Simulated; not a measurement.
# Al: thermal expansion from first principles

Aluminum (Al) in the cubic space group Fm3̄m, a = 3.982 Å. Computed with LDA phonons in the quasi-harmonic approximation.

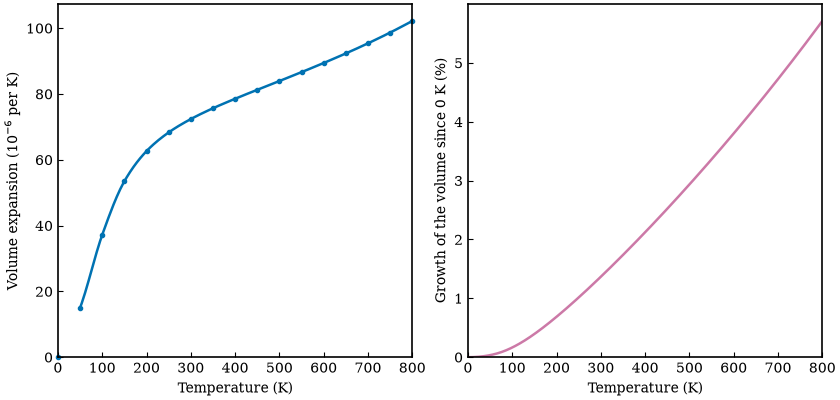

At 300 K the volume grows by 72.4 × 10⁻⁶ per kelvin, which is 24.1 × 10⁻⁶ for a length. From 0 to 800 K the volume grows by 5.71 % in all. These are quasi-harmonic values: phonons at several volumes, no other anharmonic effects.

Measured cost of this study's runs, whether or not they are used above (unnamed code, LDA, Al, 1 atom), all on 4 threads of Arm Neoverse V1, shared host:

| run | k-mesh | cutoff | q-mesh | wall time |
| --- | --- | --- | --- | --- |
| SCF | 8×8×8 | 420 eV | – | 0.24 s |
| cell relaxation | 18×18×18 | 420 eV | – | 2.7 s |
| cell relaxation | 20×20×20 | 420 eV | – | 1.8 s |
| DFPT phonons and thermal expansion | 20×20×20 | 487.2 eV | 2×2×2 | 2 min |
